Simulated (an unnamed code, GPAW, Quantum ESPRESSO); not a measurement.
# Bands by layer and vacuum level of monolayer GeSe

How far below the vacuum do the levels of monolayer GeSe lie, and where along the normal do they sit?

Program: unnamed code, Quantum ESPRESSO 7.5 and GPAW 26.7.0. Level of theory: DFT, PBE, plane-wave PAW, default files, scalar-relativistic, in the first sound run; inputs show where later runs differ. Results are calculated unless marked as measured.

The database entry behind the starting cell differs from later determinations by our own check (about 0.3 % short), so it need not match the best structure at ambient conditions.

### 1. Starting point

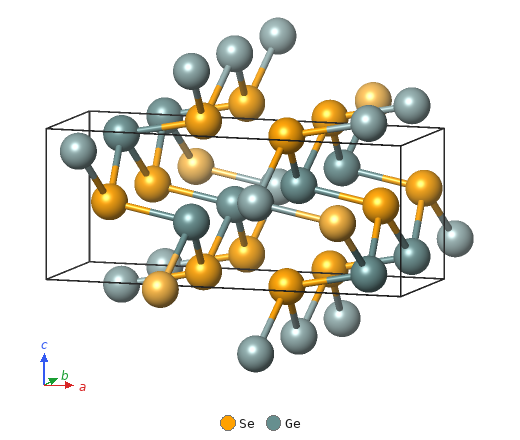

The starting structure, seen slightly off an axis (selenium orange, germanium teal). 1×2×1 cells are drawn. Some periodic images of atoms are drawn too.

### 2. The crystal that the slab is cut from

The crystal itself, as given and without relaxation, is the reference for what the surface changes.

input.yaml reads:

```yaml
crystal:
  lattice:
    - [10.79, 0.0, 0.0]
    - [0.0, 3.82, 0.0]
    - [0.0, 0.0, 4.38]
  atoms:
    - { symbol: Se, position: [0.148, 0.25, 0.503] }
    - { symbol: Se, position: [0.648, 0.25, 0.997] }
    - { symbol: Se, position: [0.352, 0.75, 0.003] }
    - { symbol: Se, position: [0.852, 0.75, 0.497] }
    - { symbol: Ge, position: [0.879, 0.25, 0.106] }
    - { symbol: Ge, position: [0.379, 0.25, 0.394] }
    - { symbol: Ge, position: [0.621, 0.75, 0.606] }
    - { symbol: Ge, position: [0.121, 0.75, 0.894] }
kpoints:
  mp_grid: { grid: [4, 8, 6] }
scf:
  occupations: { method: fermi_dirac, width: 0.02 }
  n_extra_bands: 12
hamiltonian:
  xc: pbe
  pseudopotentials: { kind: paw }
output:
  forces: true
  stress: true
  efg: { contact_densities: true }
  dos:
    projected: true
    de: 0.05
    e_range: [-30, 12]
    nscf_kmesh: { grid: [4, 10, 10] }
```

The run is started by

```bash
$ dft run input.yaml --threads 4 --pin off --max-ram 12288MiB --backend cpu --events-out ev --progress --plain --runs-dir out
```

Numbers of over 12 decimals in the logs are rounded to 6 here.

The log of the run:

```text
scf.n_extra_bands = 12 over 60 filled bands (N_el = 120.0): the run solves 72 bands
Engine: dft, x86_64-unknown-linux-gnu
Pseudopotentials: kind: paw
Pseudopotential: Se, paw, valence charge 16, recommended cutoff 420 eV (normal), Se.paw
Pseudopotential: Ge, paw, valence charge 14, recommended cutoff 420 eV (normal), Ge.paw
Functional definition: PBE
  parameter kappa = 0.804
  parameter beta = 0.066725
  exchange = pbe_x(kappa = kappa, mu = beta*pi^2/3)
  correlation = pbe_c(beta = beta)
Crystal: 8 atoms, lattice volume = 180.534 Å³
Basis set: ecut = 420 eV, 3547 PW (Γ), exchange–correlation on 150×54×60 points (8 copies of the dense FFT grid, shifted against one another)
Bands: 72, of which v1, the nominal top of the filled ones, is band 60 counted from 1 (59 counted from 0)
Symmetry: 8 space group operations
Space group: Pnma (ITA 62), of the structure as read, at distance tolerance 5.7e-5 Å
k-points: 60 of 192
Non-local potential: Se, projectors of the file, l = 0: 2, l = 1: 2, l = 2: 3, l = 3: 1
Non-local potential: Ge, projectors of the file, l = 0: 2, l = 1: 2, l = 2: 3, l = 3: 1
PAW form: soft (Blöchl's): semilocal exchange-correlation on the pseudo side does not see the compensation charge
PAW one-centre angular grid: Se, 590 points (default); XC on 64 Gauss nodes
PAW one-centre angular grid: Ge, 590 points (default); XC on 64 Gauss nodes
Initial density: superposition of atomic densities (neutral atoms: chi_scale 0, normalization atom), corrected by the library's trained network
Initial wavefunctions: pseudopotential atomic-orbital guess
Functional: x = pbe(κ = 0.804, μ = 0.219515), c = pbe(β = 0.066725)
SCF iter   1: F=—  HF=-39057.946085 eV  |F-HF|=—  |Δ(HF+E_count)|=         —  Δρ=1.40e-3  dr2=4.48e-3  ethr=1.77e-3  ⟨swp⟩=6.2  Hψ=14948  notcnv=0  defer=3
preconditioner: auto → Resta (q_TF=auto, 2.549 Å⁻¹)  ε∞=2.7  [insulator: Δε(μ)=0.636 eV  Ē_g=18.718 eV  σ=0.020 eV  W_gap=1.00  n_scr=56 (ndim 8)  ℏωp=24.7 eV  f_vac=0.000  D(μ)=0.00/eV (n_scr^D=0)  ε∞_Penn≈2.7]
SCF iter   2: F=—  HF=-39057.944260 eV  |F-HF|=—  |Δ(HF+E_count)|=   1.82e-3  Δρ=7.17e-4  dr2=9.68e-4  ethr=3.73e-6  ⟨swp⟩=2.0  Hψ=8958  notcnv=0  defer=333
SCF iter   3: F=—  HF=-39057.944665 eV  |F-HF|=—  |Δ(HF+E_count)|=   4.05e-4  Δρ=1.93e-4  dr2=5.27e-5  ethr=8.07e-7  ⟨swp⟩=2.0  Hψ=7639  notcnv=0  defer=333
SCF iter   4: F=—  HF=-39057.944638 eV  |F-HF|=—  |Δ(HF+E_count)|=   2.73e-5  Δρ=8.47e-5  dr2=1.09e-5  ethr=4.40e-8  ⟨swp⟩=2.0  Hψ=7586  notcnv=0  defer=333
SCF iter   5: F=—  HF=-39057.944647 eV  |F-HF|=—  |Δ(HF+E_count)|=   9.31e-6  Δρ=1.52e-5  dr2=4.55e-7  ethr=9.11e-9  ⟨swp⟩=2.0  Hψ=7586  notcnv=0  defer=333
SCF iter   6: F=-39057.944647 eV  HF=-39057.944647 eV  |F-HF|=2.47e-8  |Δ(HF+E_count)|=   1.57e-7  Δρ=5.29e-6  dr2=4.44e-8  ethr=8.33e-11  ⟨swp⟩=7.9  Hψ=18609  notcnv=0
SCF 1 converged in 6 iterations: F = -39057.944647 eV  dr2 = 4.44e-8
  greatest PAW one-centre occupation: 1.000 electrons in one spin orbital (limit 2), on the Se atom at site 3 (counted from 0), in its partial waves of l = 2
NSCF: frozen V_eff on 108 k-points
SCF converged after 6 iterations
Free energy (F): -39057.944647 eV
Harris-Foulkes:  -39057.944647 eV  (|F-HF|=2.47e-8)
Internal energy: -39057.944647 eV  (E = F + TS)
E sigma→0 (E₀):  -39057.944647 eV
Fermi energy:    9.218201 eV
--- Per-component energies (eV) ---
  E_band       = -2051.131849
  E_kinetic    = 913.978075
  E_local      = -18633.214376  (includes V_loc(G=0)·N_el)
  E_nonlocal   = -725.088015
  E_hartree    = 8692.328911
  E_xc         = -719.331866
  E_vxc        = -650.572763  (∫ρ·V_xc dr)
  E_paw        = -15705.705874  (= ΣΔE_a)
  E_vpaw       = -340.902003  (= ΣTr[D̂ρ^β])
  E_aug_tail   = -0.001201  (compensation charges beyond the density's cutoff)
  E_ewald      = -12880.910302
  E_smearing   = -0.000000  (= −TS)
  E_closure    = -0.000000  (closes the sum)
  Σ components = -39057.944647   (vs F -39057.944647, Δ=0.00e0)
--- Forces (eV/Å), atoms counted from 1 ---
  atom   1  Se    -0.25197619    -0.00000000    -0.03241853
  atom   2  Se    -0.25197619     0.00000000     0.03241853
  atom   3  Se     0.25197619    -0.00000000    -0.03241853
  atom   4  Se     0.25197619     0.00000000     0.03241853
  atom   5  Ge     0.20217117    -0.00000000    -0.03049505
  atom   6  Ge     0.20217117     0.00000000     0.03049505
  atom   7  Ge    -0.20217117    -0.00000000    -0.03049505
  atom   8  Ge    -0.20217117     0.00000000     0.03049505
  max |Σ_I F_I| component: 8.33e-17 eV/Å
--- Stress (GPa, compression-positive) ---
        3.779252       0.000000       0.000000
        0.000000       3.165409      -0.000000
        0.000000      -0.000000       2.590446
  P = ⅓ Tr σ = 3.1784 GPa (31.784 kbar)
--- PAW observables at the nuclei: V_zz in 10²¹ V/m², potentials from the cell's mean, atoms counted from 1 ---
  atom   1  Se V_zz =    -9.105626   η = 0.1473   by run symmetry: allowed
            electrostatic potential = -4710.676459 V   contact ρ = 262888.392695 e/Å³
  atom   2  Se V_zz =    -9.105626   η = 0.1473   by run symmetry: allowed
            electrostatic potential = -4710.676459 V   contact ρ = 262888.392695 e/Å³
  atom   3  Se V_zz =    -9.105626   η = 0.1473   by run symmetry: allowed
            electrostatic potential = -4710.676459 V   contact ρ = 262888.392695 e/Å³
  atom   4  Se V_zz =    -9.105626   η = 0.1473   by run symmetry: allowed
            electrostatic potential = -4710.676459 V   contact ρ = 262888.392695 e/Å³
  atom   5  Ge V_zz =    -6.751547   η = 0.1438   by run symmetry: allowed
            electrostatic potential = -4321.564072 V   contact ρ = 210298.813446 e/Å³
  atom   6  Ge V_zz =    -6.751547   η = 0.1438   by run symmetry: allowed
            electrostatic potential = -4321.564072 V   contact ρ = 210298.813446 e/Å³
  atom   7  Ge V_zz =    -6.751547   η = 0.1438   by run symmetry: allowed
            electrostatic potential = -4321.564072 V   contact ρ = 210298.813446 e/Å³
  atom   8  Ge V_zz =    -6.751547   η = 0.1438   by run symmetry: allowed
            electrostatic potential = -4321.564072 V   contact ρ = 210298.813446 e/Å³
--- Band table (eV; the first three rows and the last of 60) ---
  k-point 0: bands = [... 56 lower, 7.5527, 7.7834, 8.0621, 8.7944, 9.5303, 11.5412, 11.6314, 11.6530, ... 8 higher]
  k-point 1: bands = [... 56 lower, 7.5459, 7.5883, 8.2471, 8.7059, 9.6770, 10.9799, 11.5224, 11.6526, ... 8 higher]
  k-point 2: bands = [... 56 lower, 7.3990, 8.3434, 8.3918, 8.8920, 9.9971, 10.3004, 10.4960, 10.9716, ... 8 higher]
  k-point 59: bands = [... 56 lower, 7.3869, 7.3869, 7.3869, 7.3869, 11.4479, 11.4479, 11.4479, 11.4479, ... 8 higher]
```

Run time: 8.3 s. Hardware: 4 threads of AMD EPYC 9R45 (Zen 5), shared host; peak memory 1.1 GiB.

Numbers from this step:

```yaml
free_energy: -39057.9446 eV
fermi_energy: 9.218 eV
symmetry_operations: 8
pressure: 3.178 GPa
gap_on_the_k_mesh: 0.6383 eV
zero_of_energy: valence-band maximum
share_of_occupied_states_in_no_projected_shell: 0.0032 of the occupied states in the window
```

Recipe: projected DOS times atomic cross section and asymmetry factor (linear light, 54.7° from the polarisation), occupied states only, Fermi edge at 77 K, a Lorentzian width of 0.05 eV growing by 0 eV per eV of binding energy, and a resolution of 0.45 eV. Curves are cut 10 eV under the photon energy, above any shell that the free atom's threshold puts out of reach, or at the lower edge of the window: 11.2 eV at 21.2 eV, 26.1 eV at 150 eV, 26.1 eV at 600 eV, 26.1 eV at 1486.7 eV and 26.1 eV at 8047.8 eV. Matrix elements of the solid and inelastic losses aren't modelled, nor non-dipole terms, which matter above 3 keV.

How the area divides among the shells (%):

| shell | 21.2 eV | 150 eV | 600 eV | 1486.7 eV | 8047.8 eV |
| --- | --- | --- | --- | --- | --- |
| Se 4s | 0.0 | 1.1 | 2.5 | 7.4 | 35.3 |
| Se 4p | 87.0 | 1.4 | 4.6 | 11.3 | 19.1 |
| Ge 4s | 0.0 | 0.8 | 1.7 | 5.1 | 23.5 |
| Ge 4p | 12.9 | 0.4 | 1.2 | 2.8 | 4.2 |
| Ge 3d | 0.0 | 96.3 | 89.9 | 73.4 | 17.9 |

Cross sections used, in Mb an electron:

| shell | 21.2 eV | 150 eV | 600 eV | 1486.7 eV | 8047.8 eV |
| --- | --- | --- | --- | --- | --- |
| Se 4s | - | 0.040 | 0.0052 | 0.0011 | 3.3e-5 |
| Se 4p | 2.0 | 0.021 | 0.0041 | 6.9e-4 | 7.5e-6 |
| Ge 4s | 0.0022 | 0.028 | 0.0036 | 7.4e-4 | 2.2e-5 |
| Ge 4p | 0.73 | 0.012 | 0.0023 | 3.6e-4 | 3.5e-6 |
| Ge 3d | - | 0.63 | 0.034 | 0.0019 | 3.0e-6 |

At this lattice the functional leaves a pressure of 3.2 GPa, which widens the bands against the functional's own equilibrium.

### 3. Relaxation

System of this step: GeSe. The cell holds 4 atoms: 2 Ge and 2 Se. Its edges and angles: a = 3.820 Å, b = 4.380 Å, c = 17.784 Å, α = 90.0°, β = 90.0°, γ = 90.0°. It derives from GeSe. How the cell was made: sheets cut from a layered crystal; 1 sheet. Regions: L1, 2 atoms (1 Se and 1 Ge); L2, 2 atoms (1 Ge and 1 Se). Vacuum lies along c.

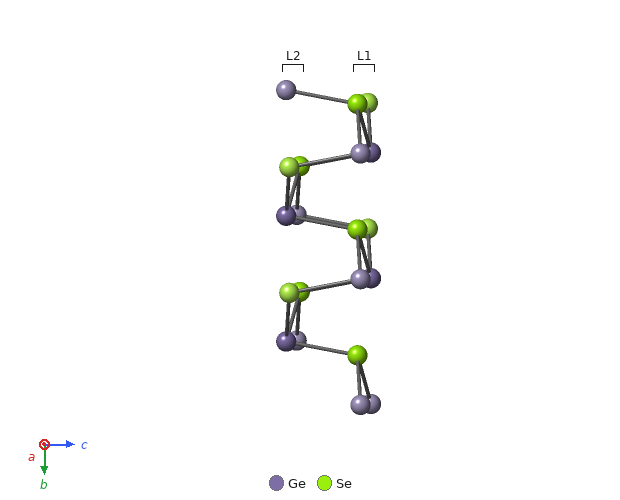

The cell of this step (germanium purple, selenium green). 1×2×1 cells are drawn. Some periodic images of atoms are drawn too.

Levels and vacuum steps follow bond lengths, so the atoms are relaxed first. A dispersion term is on.

input.yaml reads:

```yaml
crystal:
  lattice:
    - [3.82, 0.0, 0.0]
    - [0.0, 4.38, 0.0]
    - [0.0, 0.0, 17.78382]
  atoms:
    - { symbol: Ge, position: [0.25, 0.394, 0.578268336] }
    - { symbol: Se, position: [0.75, 0.003, 0.561886591] }
    - { symbol: Se, position: [0.25, 0.503, 0.438113409] }
    - { symbol: Ge, position: [0.75, 0.894, 0.421731664] }
kpoints:
  mp_grid: { grid: [6, 6, 1] }
scf:
  occupations: { method: fermi_dirac, width: 0.02 }
  n_extra_bands: 8
hamiltonian:
  xc: pbe
  pseudopotentials: { kind: paw }
  dispersion: d3bj
output:
  forces: true
  write_potential: true
  volumetric_format: []
relax:
  f_tol: 0.03
  max_steps: 45
```

The log of the run:

```text
[...]
Crystal: 4 atoms, lattice volume = 297.552 Å³
Basis set: ecut = 420 eV, 5853 PW (Γ), exchange–correlation on 54×60×240 points (8 copies of the dense FFT grid, shifted against one another)
Bands: 38, of which v1, the nominal top of the filled ones, is band 30 counted from 1 (29 counted from 0)
Symmetry: 4 space group operations
[...]
k-points: 16 of 36 (time reversal used)
[...]
SCF iter   1: F=—  HF=-19529.799341 eV  |F-HF|=—  |Δ(HF+E_count)|=         —  Δρ=1.18e-3  dr2=7.00e-3  ethr=1.77e-3  ⟨swp⟩=7.6  Hψ=2589  notcnv=0
[...]
SCF iter   6: F=-19529.798392 eV  HF=-19529.798393 eV  |F-HF|=2.49e-7  |Δ(HF+E_count)|=   8.27e-7  Δρ=7.08e-6  dr2=2.40e-7  ethr=1.76e-9  ⟨swp⟩=7.8  Hψ=3994  notcnv=0
SCF 1 converged in 6 iterations: F = -19529.798392 eV  dr2 = 2.40e-7
[...]
relax step   1: F+E_penalty+E_count = -19529.79839227 eV  Δ(F+E_penalty+E_count) = +0.000e0 eV  max|allowed force component| = 1.650e-1 eV/Å  Δτ_max = 0.0000 Å  (6 SCF iters, dr2 threshold 2.25e-5 eV, accepted)
[...]
iter 1 solved again at ethr=2.71e-5 eV; its pass at ethr=3.10e-3 eV (dr2=1.63e-2 eV) is discarded
[...]
SCF iter   5: F=-19529.836090 eV  HF=-19529.836091 eV  |F-HF|=5.09e-7  |Δ(HF+E_count)|=   4.04e-7  Δρ=2.09e-5  dr2=1.29e-6  ethr=2.83e-9  ⟨swp⟩=10.1  Hψ=5116  notcnv=0
SCF 2 converged in 5 iterations: F = -19529.836090 eV  dr2 = 1.29e-6
relax step   2: F+E_penalty+E_count = -19529.83609011 eV  Δ(F+E_penalty+E_count) = -3.770e-2 eV  max|allowed force component| = 1.031e-1 eV/Å  Δτ_max = 0.0849 Å  (5 SCF iters, dr2 threshold 1.70e-6 eV, accepted)
SCF iter   1: F=—  HF=-19529.829954 eV  |F-HF|=—  |Δ(HF+E_count)|=         —  Δρ=5.80e-3  dr2=7.30e-2  ethr=1.69e-3  ⟨swp⟩=5.6  Hψ=1743  notcnv=0  defer=1
[...]
SCF iter   7: F=-19529.824404 eV  HF=-19529.824404 eV  |F-HF|=2.58e-8  |Δ(HF+E_count)|=   6.07e-8  Δρ=2.64e-6  dr2=1.68e-8  ethr=1.67e-10  ⟨swp⟩=9.3  Hψ=3876  notcnv=0
SCF 3 converged in 7 iterations: F = -19529.824404 eV  dr2 = 1.68e-8
  Residual-converged pass: ⟨swp⟩=1.0  Hψ=672  notcnv=0  max |occ|·‖R‖ = 7.0e-9 eV (tolerance 1.0e-8 eV)  dr2=1.68e-8  dr2_onsite=7.38e-9  max |Δocc| = 8.2e-24
[...]
relax step   3: F+E_penalty+E_count = -19529.82440424 eV  Δ(F+E_penalty+E_count) = +1.169e-2 eV  max|allowed force component| = 2.185e-1 eV/Å  Δτ_max = 0.1950 Å  (7 SCF iters, rejected (line search))
[...]
relax step   4: F+E_penalty+E_count = -19529.85681202 eV  Δ(F+E_penalty+E_count) = -2.072e-2 eV  max|allowed force component| = 3.605e-2 eV/Å  Δτ_max = 0.0798 Å  (7 SCF iters, accepted)
[...]
relax step   5: F+E_penalty+E_count = -19529.85616516 eV  Δ(F+E_penalty+E_count) = +6.469e-4 eV  max|allowed force component| = 8.718e-2 eV/Å  Δτ_max = 0.0255 Å  (6 SCF iters, rejected (line search))
SCF iter   1: F=—  HF=-19529.858264 eV  |F-HF|=—  |Δ(HF+E_count)|=         —  Δρ=5.58e-4  dr2=1.20e-3  ethr=1.36e-5  ⟨swp⟩=3.1  Hψ=1193  notcnv=0  defer=46
[...]
SCF iter   5: F=-19529.857913 eV  HF=-19529.857913 eV  |F-HF|=1.15e-7  |Δ(HF+E_count)|=   2.86e-7  Δρ=4.86e-6  dr2=6.74e-8  ethr=1.67e-10  ⟨swp⟩=7.9  Hψ=4195  notcnv=0
SCF 6 converged in 5 iterations: F = -19529.857913 eV  dr2 = 6.74e-8
relax step   6: F+E_penalty+E_count = -19529.85791276 eV  Δ(F+E_penalty+E_count) = -1.101e-3 eV  max|allowed force component| = 1.444e-2 eV/Å  Δτ_max = 0.0126 Å  (5 SCF iters, accepted)
NSCF: frozen V_eff on 16 k-points
the band table was solved once a step of the walk had ended and its energy, with any forces and stress, was formed, with the checks that follow a solve (3239 applications of the Hamiltonian). They found nothing against the state; the energy, forces and stress were not computed again (output.eigenvalues in the input reference)
WARN: The input density's exchange-correlation potential varies sharply where the density is thin. Do not read a vacuum level from v_tot or v_xc, or from such a field of the output density. On a cell that repeats whose density bears no net charge and no dipole along the vacuum's axis use v_es (v_loc + v_h of the components); under efield.dipole_correction with no amplitude use v_es + v_field, which holds any external [...]
SCF converged after 5 iterations
Free energy (F): -19529.857913 eV
[...]
Internal energy: -19529.857913 eV  (E = F + TS)
E sigma→0 (E₀):  -19529.857913 eV
Fermi energy:    0.136890 eV
[...]
--- Forces (eV/Å), atoms counted from 1 ---
  atom   1  Ge     0.00000000    -0.00316031    -0.01443750
  atom   2  Se     0.00000000     0.00315334     0.00847839
  atom   3  Se     0.00000000     0.00315334    -0.00847839
  atom   4  Ge     0.00000000    -0.00316031     0.01443750
  max |Σ_I F_I| component: 1.39e-5 eV/Å
--- Band table (eV; the first three rows and the last of 16) ---
  k-point 0: bands = [... 26 lower, -3.3910, -2.4843, -2.0635, -1.1219, 0.9984, 2.3973, 3.0947, 3.5630, ... 4 higher]
  k-point 1: bands = [... 26 lower, -3.2316, -2.0065, -1.7726, -1.3565, 1.0900, 2.4638, 2.5920, 3.0840, ... 4 higher]
  k-point 2: bands = [... 26 lower, -2.7662, -1.9764, -1.6516, -0.5240, 1.1946, 1.5216, 2.2526, 2.4003, ... 4 higher]
  k-point 15: bands = [... 26 lower, -4.2538, -4.2538, -2.2213, -2.2213, 2.6555, 2.6555, 4.6699, 4.6699, ... 4 higher]
--- Relaxed structure (6 steps of the walk, 4 accepted, 0 SCFs on fresh bases) ---
  F+E_penalty+E_count = -19529.85791276 eV   max|allowed force component| = 1.444e-2 eV/Å
  atoms:
    - { symbol: Ge, position: [0.25, 0.401917, 0.569707] }
    - { symbol: Se, position: [0.750000, -0.00491691, 0.571624] }
    - { symbol: Se, position: [0.25, 0.495083, 0.428376] }
    - { symbol: Ge, position: [0.750000, 0.901917, 0.430293] }
```

Elapsed: 5.6 s, on 4 threads; peak memory 0.68 GiB; 20 s of CPU time.

The steps of the relaxation:

| step | energy less that of the first step (eV) | largest force component (eV/Å) |
| --- | --- | --- |
| 1 | 0.0000 | 0.1650 |
| 2 | -0.0377 | 0.1031 |
| 3 | -0.0260 | 0.2185 |
| 4 | -0.0584 | 0.0360 |
| 5 | -0.0578 | 0.0872 |
| 6 | -0.0595 | 0.0144 |

Relaxation steps 3, 5 were tried and not accepted.

The run keeps the 4 symmetry operations that it works with, so distortions that break them were not tested.

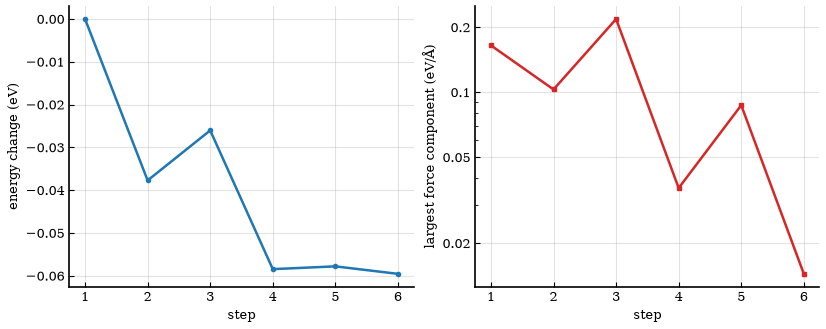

Energy and largest force along the relaxation.

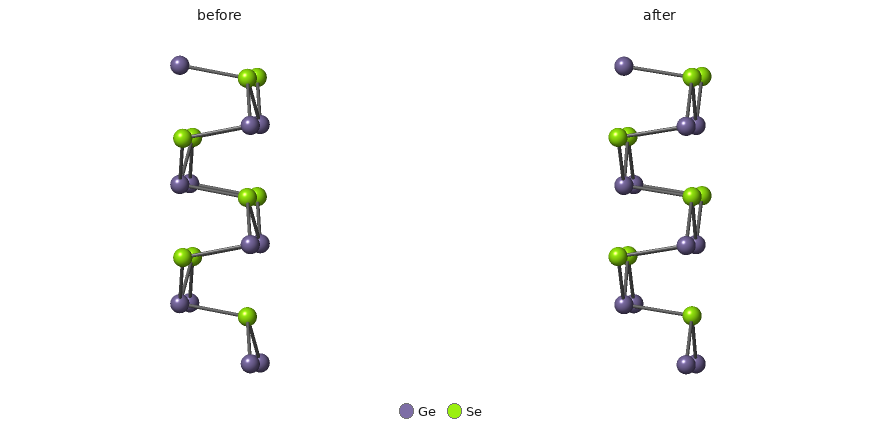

The structure before and after the relaxation, drawn at the same scale.

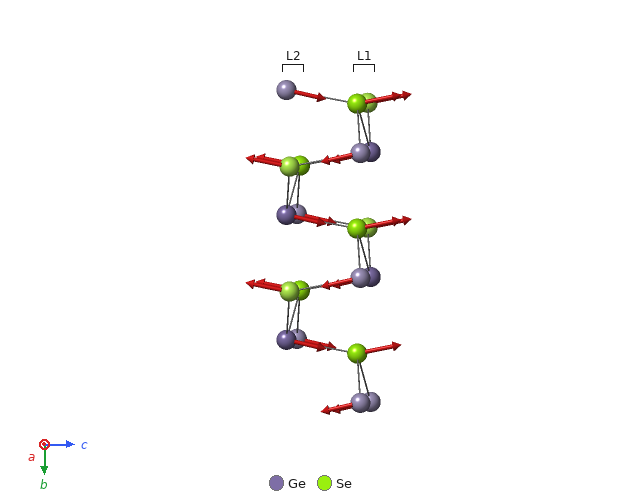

Displacements in the relaxation, exaggerated; the longest in the cell stands for 0.18 Å. 1×2×1 cells are drawn. Some periodic images of atoms are drawn too.

The atoms that moved most (Å):

| atom | dx | dy | dz | length |
| --- | --- | --- | --- | --- |
| Se2 | 0.000 | -0.035 | 0.173 | 0.177 |
| Se3 | 0.000 | -0.035 | -0.173 | 0.177 |
| Ge1 | 0.000 | 0.035 | -0.152 | 0.156 |
| Ge4 | 0.000 | 0.035 | 0.152 | 0.156 |

The relaxed structure:

```xyz
4
Lattice="3.8200 0.0000 0.0000 0.0000 4.3800 0.0000 0.0000 0.0000 17.7838" Properties=species:S:1:pos:R:3
Ge    0.9550    1.7604   10.1316
Se    2.8650   -0.0215   10.1657
Se    0.9550    2.1685    7.6182
Ge    2.8650    3.9504    7.6523
```

This step gave:

```yaml
free_energy: -19529.8579 eV
fermi_energy: 0.1369 eV
symmetry_operations: 4
gap_on_the_k_mesh: 1.325 eV
ionisation_potential_upper_face: 4.589 eV
upper_vacuum_level_less_the_lowest_empty_level_kohn_sham_affinity: 3.264 eV
ionisation_potential_lower_face: 4.589 eV
```

The relaxation ends 15 meV an atom lower, with a largest force component of 0.014 eV/Å.

[end of part 1 of 6]

[Logs are printed without paths, hosts, clocks, repeated set-up lines and the standing remarks that a program may print on its own settings, such as how far it seeks lower states.]

[Hosts, paths, dates, database ids (printed as entryN), source tags and the programs' standing remarks are cut or masked in the printed files.]

[Maps of the electrostatic potential energy from the unnamed code leave out the sawtooth potential of an applied field or a dipole correction, so their vacuum need not be flat; work functions include it.]
